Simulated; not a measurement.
# KBr (Fm-3m): phonons and vibrational spectra, part 2 of 2

Wanted: phonon frequencies of KBr (Fm-3m) and what follows from them.

DFT PBE, scalar-relativistic, plane waves, PAW.

So far. Step 3 (Tight relaxation): The forces vanish by symmetry and the pressure is 0.000 GPa, within the tolerances set. The cell now holds 37.69 Å³/atom. The relaxed cell has a = 6.706 Å (conventional setting).

### 4. Zone-centre response

The zone centre is the only wavevector solved here; it holds the modes that light can see, as far as symmetry allows. The response to a homogeneous field gives the Born charges and the dielectric tensor.

File input.yaml:

```yaml
crystal:
  lattice:
    - [0.0, 3.3527671921, 3.3527671921]
    - [3.3527671921, 0.0, 3.3527671921]
    - [3.3527671921, 3.3527671921, 0.0]
  atoms:
    - { symbol: K, position: [0.0, 0.0, 0.0] }
    - { symbol: Br, position: [0.5, 0.5, 0.5] }
kpoints:
  mp_grid: { grid: [6, 6, 6] }
hamiltonian:
  xc: pbe
scf:
  occupations: { method: fixed }
output:
  eigenvalues: true
phonons:
  method: dfpt
  dielectric: true
  rigid_motions: translations
```

On the command line:

```
> dft run input.yaml --threads 4 --pin off --max-ram 7168MiB --backend cpu --events-out ev --progress --plain --runs-dir out
```

Numbers of over 12 decimals in the logs are rounded to 6 here.

Log:

```text
[...]
Crystal: 2 atoms, lattice volume = 75.377 Å³
Basis set: ecut = 420 eV, 1459 PW (Γ), exchange–correlation on 64×64×64 points (8 copies of the dense FFT grid, shifted against one another)
Bands: 12, of which v1, the nominal top of the filled ones, is band 8 counted from 1 (7 counted from 0)
Symmetry: 48 space group operations
k-points: 30 of 216 (irreducible under 8 space group operations, time reversal used)
[...]
SCF iter   1: F=—  HF=-4324.504106 eV  |F-HF|=—  |Δ(HF+E_count)|=         —  Δρ=2.01e-4  dr2=2.81e-5  ethr=1.77e-3  ⟨swp⟩=5.4  Hψ=1987  notcnv=0  defer=52
[...]
SCF iter   8: F=-4324.504029 eV  HF=-4324.504029 eV  |F-HF|=1.00e-11  |Δ(HF+E_count)|=  3.18e-11  Δρ=1.21e-7  dr2=1.46e-11  ethr=1.00e-12  ⟨swp⟩=8.8  Hψ=2416  notcnv=0
SCF 1 converged in 8 iterations: F = -4324.504029 eV  dr2 = 1.46e-11
[...]
NSCF: frozen V_eff on 2 k-points
DFPT response loops at Γ: preconditioner auto → none (the input reference at scf.mixing.eps_inf says where Resta's filter doesn't serve); β = 0.50; Broyden in place of MSR1
SCF converged after 8 iterations
Free energy (F): -4324.504029 eV
[...]
Internal energy: -4324.504029 eV  (E = F + TS)
E sigma→0 (E₀):  -4324.504029 eV
Fermi energy:    0.756786 eV
[...]
--- Band table (eV; the first three rows and the last of 30) ---
  k-point 0: bands = [... 4 lower, -10.5972, 0.7568, 0.7568, 0.7568, 5.0677, 8.3462, 8.3462, 8.3462]
  k-point 1: bands = [... 4 lower, -10.5336, 0.4209, 0.6783, 0.6783, 5.6944, 8.1965, 8.6538, 8.6538]
  k-point 2: bands = [... 4 lower, -10.4209, -0.1082, 0.5302, 0.5302, 6.8099, 8.3637, 9.4733, 9.4733]
  k-point 29: bands = [... 4 lower, -10.5362, 0.0947, 0.3207, 0.3381, 7.3506, 8.4865, 8.9231, 9.8017]
--- Phonons (Γ-DFPT): 2 representative perturbations + reference, on 30 of 216 k-points (Σ response iterations 6) ---
  k mesh reduced under 8 symmetry operations, with k and −k counted as one. Each operation leaves every solved perturbation unchanged. A smaller set is not considered because the run solves the response to a homogeneous field
  ASR residual: 2.157e-4 → 0.000e0 eV/Å²; symmetrization residual: 1.821e-6 eV/Å²
  ASR residual per site (eV/Å²): 2.11e-5 2.16e-4
  Γ frequencies (cm⁻¹): 0.00 0.00 0.00 100.25 100.25 100.25
  ε∞ (high-frequency dielectric tensor):
        2.497601    -0.000000     0.000000
        0.000000     2.497601    -0.000000
       -0.000000     0.000000     2.497601
  ε⁰ (static dielectric tensor: ions relaxed, cell fixed):
        5.688230    -0.000000    -0.000000
       -0.000000     5.688230    -0.000000
       -0.000000     0.000000     5.688230
  ε⁰ − ε∞ (ionic part):
        3.190629    -0.000000    -0.000000
       -0.000000     3.190629     0.000000
       -0.000000     0.000000     3.190629
  softest optical mode at Γ: 100.25 cm⁻¹; the repairs (sum rule, projections) moved no ω² at Γ by more than (0.90 cm⁻¹)²
  Born effective charges Z* (e; rows j = field, columns β = displacement):
    site 0:
         1.13557   -0.00000    0.00000
        -0.00000    1.13557   -0.00000
        -0.00000   -0.00000    1.13557
    site 1:
        -1.13557    0.00000    0.00000
         0.00000   -1.13557    0.00000
         0.00000    0.00000   -1.13557
  Z* charge neutrality: 4.931e-6 e pre-enforcement
  k-mesh period / interband length: 28.4 Å / 1.37 Å = 20.73 at k = (0.0000, 0.0000, 0.0000), direct gap 4.311 eV — 14 or more, which is no proof of convergence
  optical modes at Γ without the LO–TO term, one row a degenerate level:
      ω (cm⁻¹)  modes    IR ((D/Å)²/amu)
        100.25      3             3.3997
  optical modes at Γ + LO–TO along q̂ = [1.0000, 0.0000, 0.0000]:
      ω (cm⁻¹)  modes    IR ((D/Å)²/amu)
        100.25      2             2.2665
        151.29      1             1.1332
  optical modes at Γ + LO–TO along q̂ = [0.0000, 1.0000, 0.0000]:
      ω (cm⁻¹)  modes    IR ((D/Å)²/amu)
        100.25      2             2.2665
        151.29      1             1.1332
  optical modes at Γ + LO–TO along q̂ = [0.0000, 0.0000, 1.0000]:
      ω (cm⁻¹)  modes    IR ((D/Å)²/amu)
        100.25      2             2.2665
        151.29      1             1.1332
```

Run time: 3.1 s. Hardware: 4 threads of Arm Neoverse V2, shared host; peak memory 0.43 GiB.

Reading the cycles: dr2 is the Hartree energy of the density residual (eV), the measure of convergence; HF is the Harris–Foulkes estimate of the energy, which meets the free energy F at convergence.

This step gave:

| Item | Value |
| --- | --- |
| sum-rule residual before enforcement | 2.16e-4 eV/Å² |
| miss of the charge sum rule | 4.93e-6 e |
| point group | m-3m |
| highest optical mode at the zone centre (no LO-TO term) | 100.2 cm⁻¹ |
| lowest optical zone-centre mode | 100.2 cm⁻¹ |
| mean high-frequency dielectric constant | 2.498 |
| largest Born charge (third of the trace) | 1.136 e |
| mean static dielectric constant | 5.688 |
| top of the zone-centre spectrum with the field | 151.3 cm⁻¹ |

Without the LO-TO term. Patterns of degenerate modes are one choice out of their space. Modes at Γ, with each element's share of the kinetic energy:

```
mode  frequency (cm⁻¹)  symmetry  K %  Br %
   1               0.0  acoustic   33    67
   2               0.0  acoustic   33    67
   3               0.0  acoustic   33    67
   4             100.2       T1u   67    33
   5             100.2       T1u   67    33
   6             100.2       T1u   67    33
```

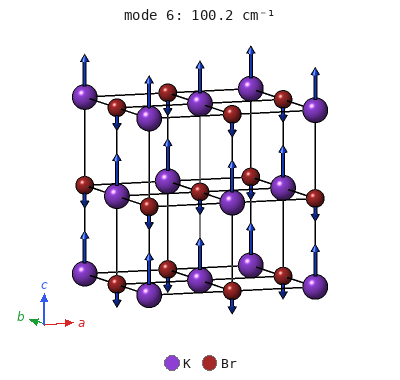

Displacement patterns of mode 6 at Γ; arrows are exaggerated. Some periodic images of atoms are drawn too.

Optical modes at the zone centre, without and with the macroscopic field of the longitudinal modes; each column is sorted by frequency, so a row need not hold one and the same mode. Modes with and without the field, by row:

```
rank among optical modes  no field (cm⁻¹)  q along (1, 0, 0) (cm⁻¹)
                       1            100.2                     100.2
                       2            100.2                     100.2
                       3            100.2                     151.3
```

Born charge (rows field, columns displacement) (e), principal values of the symmetric part by kind of site:

```
atom  atoms with these values    low  middle   high   mean
  K1                        1   1.14    1.14   1.14   1.14
 Br2                        1  -1.14   -1.14  -1.14  -1.14
```

In full for K1:

```
1.14 0.00 0.00
0.00 1.14 0.00
0.00 0.00 1.14
```

High-frequency dielectric tensor:

```
2.50 0.00 0.00
0.00 2.50 0.00
0.00 0.00 2.50
```

Static dielectric tensor (ions relaxed, fixed cell):

```
5.69 0.00 0.00
0.00 5.69 0.00
0.00 0.00 5.69
```

Transverse modes. Infrared lines, with heights relative to the strongest:

```
position (cm⁻¹)  label  relative intensity
            100    T1u                 100
```

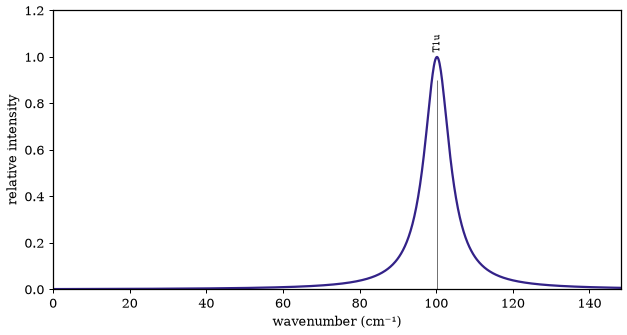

The infrared spectrum, broadened with Lorentzians of width 8 cm⁻¹; bars mark the lines.

Before it was imposed, the acoustic sum rule was missed by 2.2e-4 eV/Å² and the charge sum rule by 4.9e-6 e. Small misses are needed for a sound result but don't prove that mesh and cutoff are converged. The lowest optical mode is real, 100 cm⁻¹.

### 5. Results

```yaml
space_group_after_relaxation_within_0p01_a: Fm-3m
volume_per_atom: 37.7 Å³
gap_on_the_k_mesh: 4.31 eV
highest_optical_mode_at_the_zone_centre_no_lo_to_term: 100 cm⁻¹
top_of_the_zone_centre_spectrum_with_the_field: 151 cm⁻¹
lowest_optical_zone_centre_mode: 100 cm⁻¹
mean_high_frequency_dielectric_constant: 2.50
mean_static_dielectric_constant: 5.69
largest_born_charge_third_of_the_trace: 1.14 e
imaginary_modes_at_gamma_the_only_wavevector_solved: none
```

The structure is stable against zone-centre distortions, since no mode there is imaginary; other wavevectors were not solved, so zone-boundary instabilities are untested. Without the field, the optical modes at Γ form one degenerate level at 100 cm⁻¹. No dispersion was computed. The highest mode in this list at Γ, 100.2 cm⁻¹, has its largest share on K (67 % of the kinetic energy). With the macroscopic field of the longitudinal modes the top of the zone-centre spectrum lies at 151 cm⁻¹, against 100 cm⁻¹ without it. Lattice motion raises the mean dielectric constant from 2.498 to 5.688. The strongest infrared line is at 100 cm⁻¹. These are harmonic frequencies at zero temperature: anharmonic shifts, linewidths and thermal expansion are left out.

[Logs are printed without paths, hosts, clocks, repeated set-up lines and the standing remarks that a program may print on its own settings, such as how far it seeks lower states.]

[Hosts, paths, dates, database ids (printed as entryN), source tags and the programs' standing remarks are cut or masked in the printed files.]
